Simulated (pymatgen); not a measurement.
# Ti₆Ge₅ seen with X-rays and with neutrons

Ti₆Ge₅ (space group Ibam, No. 72), a = 7.954 Å, b = 16.915 Å and c = 5.233 Å. The two patterns below are simulations from the same structure, for X-rays of 1 Å and neutrons of 1.622 Å (without magnetic scattering). The axis Q = 4π sin θ/λ doesn’t depend on the wavelength, so lines of the same planes stand at the same place.

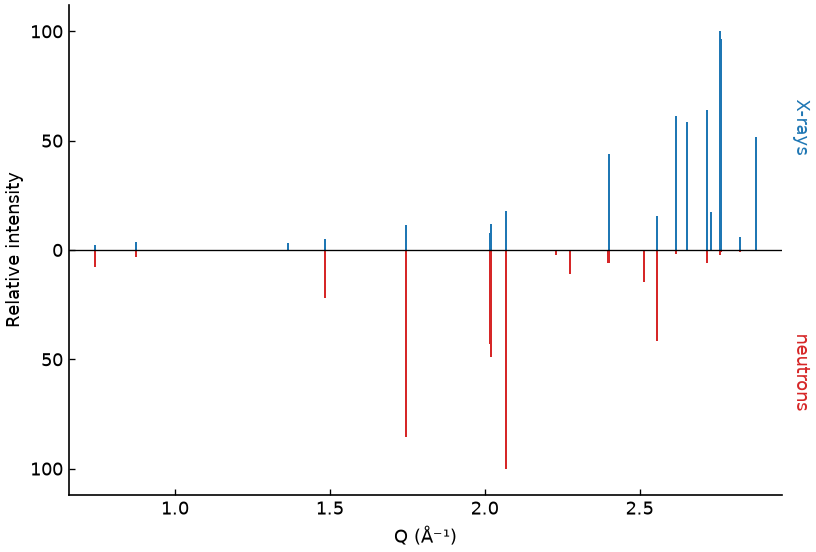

In the range that both cover, (321) (d = 2.278 Å) is the strongest line with X-rays and (141) (d = 3.039 Å) with neutrons. (141) goes from 18 % with X-rays to 100 % with neutrons. (321) goes from 100 % with X-rays to 2 % with neutrons. X-rays scatter from electrons, so Ge with 32 of them outweighs Ti with 22, and the atoms' scattering falls off towards high Q. Neutrons scatter from nuclei, without such a fall-off, and with scattering lengths that have nothing to do with the number of electrons: 8.2 fm for Ge and −3.4 fm for Ti. The negative sign of Ti means a phase opposite to that of the other nuclei. The X-ray pattern was computed with B factors of 0.5 to 0.6 Å², the neutron pattern with B factors of 1.0 to 1.1 Å². Both patterns are scaled to their strongest line in the range shown; lines under about 2 % are missing.

Wall times of the underlying runs (pymatgen, Ti6Ge5), all on 1 thread of Arm Neoverse V2, shared host:

| run | wall time |
| --- | --- |
| X-ray powder pattern | 1.3 s |
| neutron powder pattern | 1.4 s |
